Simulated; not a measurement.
# Meshes and cutoff for the phonons of RbCl (Fm-3m), part 2 of 3

How do the frequencies of RbCl (Fm-3m) move with q mesh, k mesh and cutoff?

DFT PBE, scalar-relativistic, plane waves, PAW.

So far, highest frequency on the path or at a solved wavevector (cm⁻¹): step 3 (phonons on a q mesh) 161; step 4 (q mesh 2×2×2) 161. The relaxed cell has a = 6.698 Å (conventional setting).

The database entry behind the starting cell differs from later determinations by our own check (about 0.5 % short), so it need not match the best structure at ambient conditions.

## Step 8: Another k mesh, k-mesh 2×2×2, q mesh 2×2×2

The k mesh is changed to 2×2×2 on a small fixed q mesh, to find the coarsest that serves.

input.yaml reads:

```yaml
crystal:
  lattice:
    - [0.0, 3.349126005, 3.349126005]
    - [3.349126005, 0.0, 3.349126005]
    - [3.349126005, 3.349126005, 0.0]
  atoms:
    - { symbol: Rb, position: [0.0, 0.0, 0.0] }
    - { symbol: Cl, position: [0.5, 0.5, 0.5] }
kpoints:
  mp_grid: { grid: [2, 2, 2] }
hamiltonian:
  xc: pbe
scf:
  occupations: { method: fixed }
output:
  eigenvalues: true
phonons:
  method: dfpt
  dielectric: true
  rigid_motions: translations
  qmesh: [2, 2, 2]
  temperatures: { t_max: 1000, t_step: 50 }
  qpath:
    path:
      - [[0.0, 0.0, 0.0], [0.5, 0.0, 0.5], [0.625, 0.25, 0.625]]
      - [[0.375, 0.375, 0.75], [0.0, 0.0, 0.0], [0.5, 0.5, 0.5], [0.5, 0.25, 0.75], [0.5, 0.0, 0.5]]
    npoints: 10
```

Launch:

```sh
$ dft run input.yaml --threads 4 --pin off --max-ram 7168MiB --backend cpu --events-out ev --progress --plain --runs-dir out
```

Numbers of over 12 decimals in the logs are rounded to 6 here.

The log of the run:

```text
[...]
Crystal: 2 atoms, lattice volume = 75.132 Å³
Basis set: ecut = 420 eV, 1459 PW (Γ), exchange–correlation on 64×64×64 points (8 copies of the dense FFT grid, shifted against one another)
Bands: 12, of which v1, the nominal top of the filled ones, is band 8 counted from 1 (7 counted from 0)
Symmetry: 48 space group operations
k-points: 4 of 8 (irreducible under 8 space group operations)
[...]
SCF iter   1: F=—  HF=-4350.726807 eV  |F-HF|=—  |Δ(HF+E_count)|=         —  Δρ=7.45e-4  dr2=8.63e-4  ethr=1.77e-3  ⟨swp⟩=5.5  Hψ=263  notcnv=0  defer=6
[...]
SCF iter   8: F=-4350.727196 eV  HF=-4350.727196 eV  |F-HF|=2.73e-12  |Δ(HF+E_count)|=  3.37e-11  Δρ=9.80e-8  dr2=5.11e-12  ethr=1.00e-12  ⟨swp⟩=6.8  Hψ=209  notcnv=0
SCF 1 converged in 8 iterations: F = -4350.727196 eV  dr2 = 5.11e-12
[...]
DFPT response loops at Γ: preconditioner auto → none (the input reference at scf.mixing.eps_inf says where Resta's filter doesn't serve); β = 0.50; Broyden in place of MSR1
── the response to a field inside a basis, on 4×4×4 k-points: an SCF that follows is theirs, and a resumed run solves both again ──
Bands: 9, of which v1, the nominal top of the filled ones, is band 8 counted from 1 (7 counted from 0)
k-points: 10 of 64 (irreducible under 12 space group operations)
[...]
Eigensolver: Dense (10 Hₖ)
SCF iter   1: F=—  HF=-4350.765123 eV  |F-HF|=—  |Δ(HF+E_count)|=         —  Δρ=8.18e-4  dr2=1.15e-3  ethr=1.00e-1
[...]
SCF iter   4: F=-4350.764783 eV  HF=-4350.764783 eV  |F-HF|=6.98e-8  |Δ(HF+E_count)|=   4.41e-6  Δρ=7.14e-6  dr2=4.36e-8  ethr=5.73e-8
SCF 1 converged in 4 iterations: F = -4350.764783 eV  dr2 = 4.36e-8
[...]
WARN: field response: ε∞ stands inside a basis, on 4×4×4 points; the force constants stand on the 2×2×2 k-mesh, whose period is 10.59 times the interband length at k = (0.0000, 0.0000, 0.0000), direct gap 4.809 eV, under 14: take them and everything formed from them as unconverged, and compare with a denser kpoints.mp_grid
[...]
SCF converged after 8 iterations
Free energy (F): -4350.727196 eV
[...]
Internal energy: -4350.727196 eV  (E = F + TS)
E sigma→0 (E₀):  -4350.727196 eV
Fermi energy:    0.706334 eV
[...]
--- Band table (eV) ---
  k-point 0: bands = [... 4 lower, -7.4454, 0.7063, 0.7063, 0.7063, 5.5157, 8.6154, 8.6154, 8.6154]
  k-point 1: bands = [... 4 lower, -7.4279, -0.0834, 0.4109, 0.4109, 8.2456, 8.4646, 10.6262, 10.6262]
  k-point 2: bands = [... 4 lower, -7.5275, 0.3810, 0.6010, 0.6010, 6.9110, 8.4977, 10.1057, 10.5865]
  k-point 3: bands = [... 4 lower, -7.5275, 0.3810, 0.6010, 0.6010, 6.9110, 8.4977, 10.1057, 10.5865]
--- Phonons (Γ-DFPT): 2 representative perturbations + reference, on 4 of 8 k-points (Σ response iterations 6) ---
  k mesh reduced under 8 symmetry operations, with k and −k counted as one. Each operation leaves every solved perturbation unchanged. A smaller set is not considered because the run solves the response to a homogeneous field
  ASR residual: 1.793e-4 → 0.000e0 eV/Å²; symmetrization residual: 1.938e-6 eV/Å²
  ASR residual per site (eV/Å²): 1.05e-4 1.79e-4
  Γ frequencies (cm⁻¹): 0.00 0.00 0.00 96.13 96.13 96.13
  ε∞ (high-frequency dielectric tensor):
        2.279873     0.000000     0.000000
        0.000000     2.279873    -0.000000
        0.000000    -0.000000     2.279873
  ε⁰ (static dielectric tensor: ions relaxed, cell fixed):
        6.126715     0.000000     0.000000
        0.000000     6.126715     0.000000
        0.000000     0.000000     6.126715
  ε⁰ − ε∞ (ionic part):
        3.846842     0.000000     0.000000
        0.000000     3.846842     0.000000
        0.000000     0.000000     3.846842
  softest optical mode at Γ: 96.13 cm⁻¹; the repairs (sum rule, projections) moved no ω² at Γ by more than (1.21 cm⁻¹)²
  Born effective charges Z* (e; rows j = field, columns β = displacement):
    site 0:
         1.16624    0.00000    0.00000
         0.00000    1.16624   -0.00000
         0.00000    0.00000    1.16624
    site 1:
        -1.16624   -0.00000   -0.00000
        -0.00000   -1.16624    0.00000
        -0.00000   -0.00000   -1.16624
  Z* charge neutrality: 1.826e-3 e pre-enforcement
  solved inside a basis spanned on kpoints, on 4×4×4 k-points, its susceptibility summed on 6×6×6: ε∞ is read to err by 4.3e-3, Z* by 4.7e-2 e (field_mesh: kpoints solves on kpoints); Z* is corrected for what the basis lacks
  optical modes at Γ without the LO–TO term, one row a degenerate level:
      ω (cm⁻¹)  modes    IR ((D/Å)²/amu)
         96.13      3             3.7569
  optical modes at Γ + LO–TO along q̂ = [1.0000, 0.0000, 0.0000]:
      ω (cm⁻¹)  modes    IR ((D/Å)²/amu)
         96.13      2             2.5046
        157.59      1             1.2523
  optical modes at Γ + LO–TO along q̂ = [0.0000, 1.0000, 0.0000]:
      ω (cm⁻¹)  modes    IR ((D/Å)²/amu)
         96.13      2             2.5046
        157.59      1             1.2523
  optical modes at Γ + LO–TO along q̂ = [0.0000, 0.0000, 1.0000]:
      ω (cm⁻¹)  modes    IR ((D/Å)²/amu)
         96.13      2             2.5046
        157.59      1             1.2523
--- Phonons (arbitrary-q DFPT): 3 irreducible q on the 2×2×2 mesh ---
[...]
interpolated dispersion: 63 rows × 6 modes
[...]
```

The job ended after 4.9 s (4 threads of Arm Neoverse V2, shared host; peak memory 0.41 GiB; 16 s of CPU time).

The run finished; it serves as a test, and its numbers are not taken as the result.

## Step 9: Another k mesh, k-mesh 4×4×4, q mesh 2×2×2

The k mesh is changed to 4×4×4 on a small fixed q mesh, to find the coarsest that serves.

Changes to input.yaml since step 8:

```diff
@@ -9,3 +9,3 @@
 kpoints:
-  mp_grid: { grid: [2, 2, 2] }
+  mp_grid: { grid: [4, 4, 4] }
 hamiltonian:
```

The log of the run:

```text
[...]
Crystal: 2 atoms, lattice volume = 75.132 Å³
Basis set: ecut = 420 eV, 1459 PW (Γ), exchange–correlation on 64×64×64 points (8 copies of the dense FFT grid, shifted against one another)
Bands: 12, of which v1, the nominal top of the filled ones, is band 8 counted from 1 (7 counted from 0)
Symmetry: 48 space group operations
k-points: 13 of 64 (irreducible under 8 space group operations, time reversal used)
[...]
SCF iter   1: F=—  HF=-4350.764708 eV  |F-HF|=—  |Δ(HF+E_count)|=         —  Δρ=1.37e-4  dr2=1.34e-5  ethr=1.77e-3  ⟨swp⟩=5.8  Hψ=875  notcnv=0  defer=24
[...]
SCF iter   8: F=-4350.765009 eV  HF=-4350.765009 eV  |F-HF|=3.09e-11  |Δ(HF+E_count)|=  2.26e-10  Δρ=2.01e-7  dr2=4.13e-11  ethr=1.00e-12  ⟨swp⟩=8.4  Hψ=1133  notcnv=0
SCF 1 converged in 8 iterations: F = -4350.765009 eV  dr2 = 4.13e-11
[...]
Bands: 9, of which v1, the nominal top of the filled ones, is band 8 counted from 1 (7 counted from 0)
k-points: 10 of 64 (irreducible under 12 space group operations)
[...]
Eigensolver: Dense (10 Hₖ)
SCF iter   1: F=—  HF=-4350.764140 eV  |F-HF|=—  |Δ(HF+E_count)|=         —  Δρ=3.45e-5  dr2=1.44e-7  ethr=1.00e-1
[...]
SCF iter   2: F=-4350.764141 eV  HF=-4350.764141 eV  |F-HF|=1.72e-7  |Δ(HF+E_count)|=   4.95e-7  Δρ=1.79e-5  dr2=3.30e-8  ethr=8.99e-10
SCF 1 converged in 2 iterations: F = -4350.764141 eV  dr2 = 3.30e-8
[...]
SCF converged after 8 iterations
Free energy (F): -4350.765009 eV
[...]
Internal energy: -4350.765009 eV  (E = F + TS)
E sigma→0 (E₀):  -4350.765009 eV
Fermi energy:    0.664237 eV
[...]
--- Band table (eV; the first three rows and the last of 13) ---
  k-point 0: bands = [... 4 lower, -7.4343, 0.6642, 0.6642, 0.6642, 5.4995, 8.6090, 8.6090, 8.6090]
  k-point 1: bands = [... 4 lower, -7.4266, 0.2290, 0.5126, 0.5126, 6.7024, 8.3629, 9.3233, 9.3233]
  k-point 2: bands = [... 4 lower, -7.4193, -0.1201, 0.3706, 0.3706, 8.2277, 8.4445, 10.6233, 10.6233]
  k-point 12: bands = [... 4 lower, -7.4277, 0.2704, 0.4282, 0.4282, 8.2501, 8.2501, 9.7327, 9.7864]
[...]
ASR residual: 2.574e-4 → 0.000e0 eV/Å²; symmetrization residual: 1.942e-6 eV/Å²
  ASR residual per site (eV/Å²): 2.46e-4 2.57e-4
  Γ frequencies (cm⁻¹): 0.00 0.00 0.00 101.67 101.67 101.67
  ε∞ (high-frequency dielectric tensor):
        2.279903    -0.000000     0.000000
       -0.000000     2.279903     0.000000
        0.000000     0.000000     2.279903
  ε⁰ (static dielectric tensor: ions relaxed, cell fixed):
        5.719479     0.000000    -0.000000
        0.000000     5.719479    -0.000000
       -0.000000    -0.000000     5.719479
  ε⁰ − ε∞ (ionic part):
        3.439576     0.000000    -0.000000
        0.000000     3.439576    -0.000000
       -0.000000    -0.000000     3.439576
[...]
Born effective charges Z* (e; rows j = field, columns β = displacement):
    site 0:
         1.16630    0.00000    0.00000
         0.00000    1.16630    0.00000
        -0.00000   -0.00000    1.16630
    site 1:
        -1.16630   -0.00000   -0.00000
        -0.00000   -1.16630   -0.00000
         0.00000    0.00000   -1.16630
  Z* charge neutrality: 1.771e-3 e pre-enforcement
[...]
optical modes at Γ without the LO–TO term, one row a degenerate level:
      ω (cm⁻¹)  modes    IR ((D/Å)²/amu)
        101.67      3             3.7573
  optical modes at Γ + LO–TO along q̂ = [1.0000, 0.0000, 0.0000]:
      ω (cm⁻¹)  modes    IR ((D/Å)²/amu)
        101.67      2             2.5049
        161.03      1             1.2524
  optical modes at Γ + LO–TO along q̂ = [0.0000, 1.0000, 0.0000]:
      ω (cm⁻¹)  modes    IR ((D/Å)²/amu)
        101.67      2             2.5049
        161.03      1             1.2524
  optical modes at Γ + LO–TO along q̂ = [0.0000, 0.0000, 1.0000]:
      ω (cm⁻¹)  modes    IR ((D/Å)²/amu)
        101.67      2             2.5049
        161.03      1             1.2524
--- Phonons (arbitrary-q DFPT): 3 irreducible q on the 2×2×2 mesh ---
[...]
interpolated dispersion: 63 rows × 6 modes
[...]
```

Wall time 6.9 s (4 threads); peak memory 0.45 GiB; 24 s of CPU time.

The run finished; it serves as a test, and its numbers are not taken as the result.

## Step 10: Another k mesh, k-mesh 6×6×6, q mesh 2×2×2

The k mesh is changed to 6×6×6 on a small fixed q mesh, to find the coarsest that serves.

Changes to input.yaml since step 9:

```diff
@@ -9,3 +9,3 @@
 kpoints:
-  mp_grid: { grid: [4, 4, 4] }
+  mp_grid: { grid: [6, 6, 6] }
 hamiltonian:
```

The log of the run:

```text
[...]
Crystal: 2 atoms, lattice volume = 75.132 Å³
Basis set: ecut = 420 eV, 1459 PW (Γ), exchange–correlation on 64×64×64 points (8 copies of the dense FFT grid, shifted against one another)
Bands: 12, of which v1, the nominal top of the filled ones, is band 8 counted from 1 (7 counted from 0)
Symmetry: 48 space group operations
k-points: 30 of 216 (irreducible under 8 space group operations, time reversal used)
[...]
optical modes at Γ + LO–TO along q̂ = [0.0000, 1.0000, 0.0000]:
      ω (cm⁻¹)  modes    IR ((D/Å)²/amu)
        101.68      2             2.5042
        161.03      1             1.2521
  optical modes at Γ + LO–TO along q̂ = [0.0000, 0.0000, 1.0000]:
      ω (cm⁻¹)  modes    IR ((D/Å)²/amu)
        101.68      2             2.5042
        161.03      1             1.2521
--- Phonons (arbitrary-q DFPT): 3 irreducible q on the 2×2×2 mesh ---
[...]
interpolated dispersion: 63 rows × 6 modes
[...]
[key lines of the parts left out:]
SCF converged after 6 iterations
Free energy (F): -4350.765099 eV
Fermi energy:    0.664041 eV
```

The job ended after 8.2 s (4 threads; peak memory 0.48 GiB; 30 s of CPU time).

Frequencies (cm⁻¹) solved at each irreducible wavevector; negative means imaginary. Frequencies by wavevector, by row:

```csv
q in reciprocal lattice units,star,mode 1,mode 2,mode 3,mode 4,mode 5,mode 6
0 0 0,1,0,0,0,101.7,101.7,101.7
0 0 -0.5,4,58.5,58.5,93.9,95.1,95.1,135.3
0 -0.5 -0.5,3,42.1,42.1,73.6,106,106,116.1
```

The highest optical mode at the zone centre (no LO-TO term) is 101.7 cm⁻¹, +0.0 cm⁻¹ against the base run.

## Step 11: Another k mesh, q mesh 2×2×2

The k mesh is changed to 8×8×8 on a small fixed q mesh, to find the coarsest that serves.

Changes to input.yaml since step 10:

```diff
@@ -9,3 +9,3 @@
 kpoints:
-  mp_grid: { grid: [6, 6, 6] }
+  mp_grid: { grid: [8, 8, 8] }
 hamiltonian:
```

The log of the run:

```text
[...]
Crystal: 2 atoms, lattice volume = 75.132 Å³
Basis set: ecut = 420 eV, 1459 PW (Γ), exchange–correlation on 64×64×64 points (8 copies of the dense FFT grid, shifted against one another)
Bands: 12, of which v1, the nominal top of the filled ones, is band 8 counted from 1 (7 counted from 0)
Symmetry: 48 space group operations
k-points: 59 of 512 (irreducible under 8 space group operations, time reversal used)
[...]
optical modes at Γ + LO–TO along q̂ = [0.0000, 1.0000, 0.0000]:
      ω (cm⁻¹)  modes    IR ((D/Å)²/amu)
        101.68      2             2.5042
        161.02      1             1.2521
  optical modes at Γ + LO–TO along q̂ = [0.0000, 0.0000, 1.0000]:
      ω (cm⁻¹)  modes    IR ((D/Å)²/amu)
        101.68      2             2.5042
        161.02      1             1.2521
--- Phonons (arbitrary-q DFPT): 3 irreducible q on the 2×2×2 mesh ---
[...]
interpolated dispersion: 63 rows × 6 modes
[...]
[key lines of the parts left out:]
SCF converged after 6 iterations
Free energy (F): -4350.765100 eV
Fermi energy:    0.664042 eV
```

The job ended after 15 s (4 threads; peak memory 0.61 GiB; 57 s of CPU time).

The highest optical mode at the zone centre (no LO-TO term) is 101.7 cm⁻¹, +0.0 cm⁻¹ against the base run.

## Step 12: Another k mesh, k-mesh 12×12×12, q mesh 2×2×2

The k mesh is changed to 12×12×12 on a small fixed q mesh, to find the coarsest that serves.

Changes to input.yaml since step 11:

```diff
@@ -9,3 +9,3 @@
 kpoints:
-  mp_grid: { grid: [8, 8, 8] }
+  mp_grid: { grid: [12, 12, 12] }
 hamiltonian:
```

The log of the run:

```text
[...]
Crystal: 2 atoms, lattice volume = 75.132 Å³
Basis set: ecut = 420 eV, 1459 PW (Γ), exchange–correlation on 64×64×64 points (8 copies of the dense FFT grid, shifted against one another)
Bands: 12, of which v1, the nominal top of the filled ones, is band 8 counted from 1 (7 counted from 0)
Symmetry: 48 space group operations
k-points: 163 of 1728 (irreducible under 8 space group operations, time reversal used)
[...]
optical modes at Γ + LO–TO along q̂ = [0.0000, 1.0000, 0.0000]:
      ω (cm⁻¹)  modes    IR ((D/Å)²/amu)
        101.68      2             2.5042
        161.02      1             1.2521
  optical modes at Γ + LO–TO along q̂ = [0.0000, 0.0000, 1.0000]:
      ω (cm⁻¹)  modes    IR ((D/Å)²/amu)
        101.68      2             2.5042
        161.02      1             1.2521
--- Phonons (arbitrary-q DFPT): 3 irreducible q on the 2×2×2 mesh ---
[...]
interpolated dispersion: 63 rows × 6 modes
[...]
[key lines of the parts left out:]
SCF converged after 6 iterations
Free energy (F): -4350.765100 eV
Fermi energy:    0.664044 eV
```

The job ended after 41 s (4 threads; peak memory 1.1 GiB).

Frequencies (cm⁻¹) solved at each irreducible wavevector; negative means imaginary. Frequencies by wavevector, by row:

```csv
q in reciprocal lattice units,star,mode 1,mode 2,mode 3,mode 4,mode 5,mode 6
0 0 0,1,0,0,0,101.7,101.7,101.7
0 0 -0.5,4,58.5,58.5,93.9,95.1,95.1,135.3
0 -0.5 -0.5,3,42.1,42.1,73.6,106,106,116.1
```

The highest optical mode at the zone centre (no LO-TO term) is 101.7 cm⁻¹, +0.0 cm⁻¹ against the base run.

## Step 13: The series together

Times are for 4 threads of Arm Neoverse V2, shared host. The series side by side:

```csv
no.,k-mesh,lowest mode on the q mesh (acoustic modes at Γ apart) (cm⁻¹),highest frequency on the path or at a solved wavevector (cm⁻¹),time,memory (GiB)
1,6×6×6,42.15,161,8.2 s,0.48
2,8×8×8,42.15,161,15 s,0.61
3,12×12×12,42.15,161,41 s,1.1
```

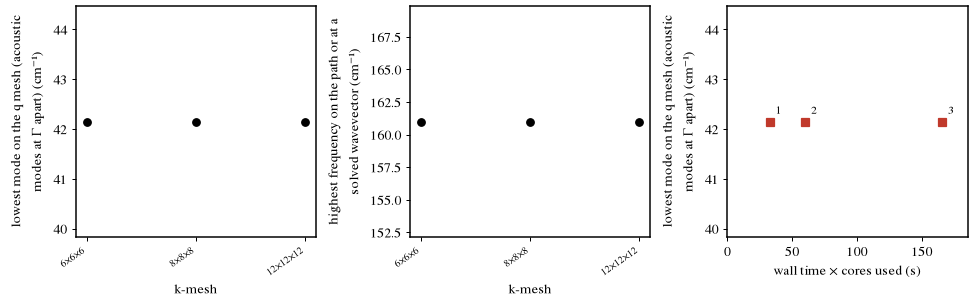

The series as plots; the last panel sets the first result against cost, with the runs numbered as in the table.

The phonon density of states has structure finer than the step of the table below, so its rows give means over 10 cm⁻¹, whole bins alone (the curve runs from 1 to 161 cm⁻¹). Peaks (cm⁻¹: height): 6×6×6 55.0: 0.121, 77.0: 0.0859, 107.0: 0.129, 115.0: 0.0522; 8×8×8 = 12×12×12 55.0: 0.121, 77.0: 0.0859, 107.0: 0.129, 115.0: 0.0522.

The runs together. Table of phonon density of states by wavenumber; means over each step; values in 1/cm⁻¹/cell:

```csv
wavenumber (cm⁻¹),6×6×6,8×8×8 = 12×12×12
10,8.2e-4,8.2e-4
20,0.00396,0.00396
30,0.0113,0.0113
40,0.0359,0.0359
50,0.0782,0.0782
60,0.0798,0.0798
70,0.0336,0.0336
80,0.0486,0.0486
90,0.0215,0.0215
100,0.116,0.116
110,0.0769,0.0769
120,0.0381,0.0381
130,0.0269,0.0269
140,0.0169,0.0169
150,0.00925,0.00925
```

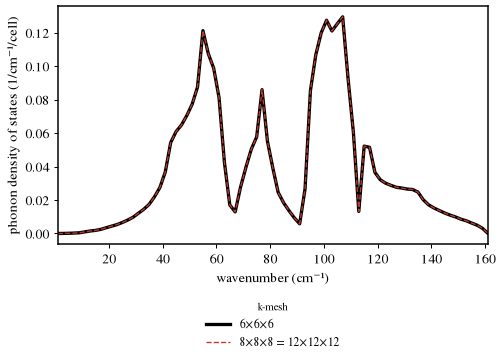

Phonon density of states, plotted against wavenumber.

The runs together, line C_V. Table of C_V, 6×6×6 = 8×8×8 = 12×12×12 by temperature:

```csv
temperature (K),"C_V, 6×6×6 = 8×8×8 = 12×12×12 (J/mol-atom/K)"
0,0
50,15.6
100,21.8
150,23.5
200,24.1
250,24.4
300,24.6
350,24.7
400,24.7
450,24.8
500,24.8
550,24.8
600,24.8
650,24.9
700,24.9
750,24.9
800,24.9
850,24.9
900,24.9
950,24.9
1000,24.9
```

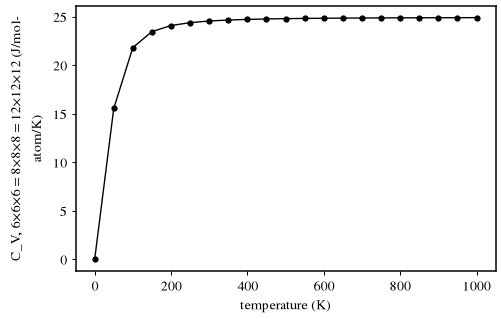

C_V, 6×6×6 = 8×8×8 = 12×12×12 against temperature.

(Continued in part 3 of 3.)

[Logs are printed without paths, hosts, clocks, repeated set-up lines and the standing remarks that a program may print on its own settings, such as how far it seeks lower states.]

[Hosts, paths, dates, database ids (printed as entryN), source tags and the programs' standing remarks are cut or masked in the printed files.]
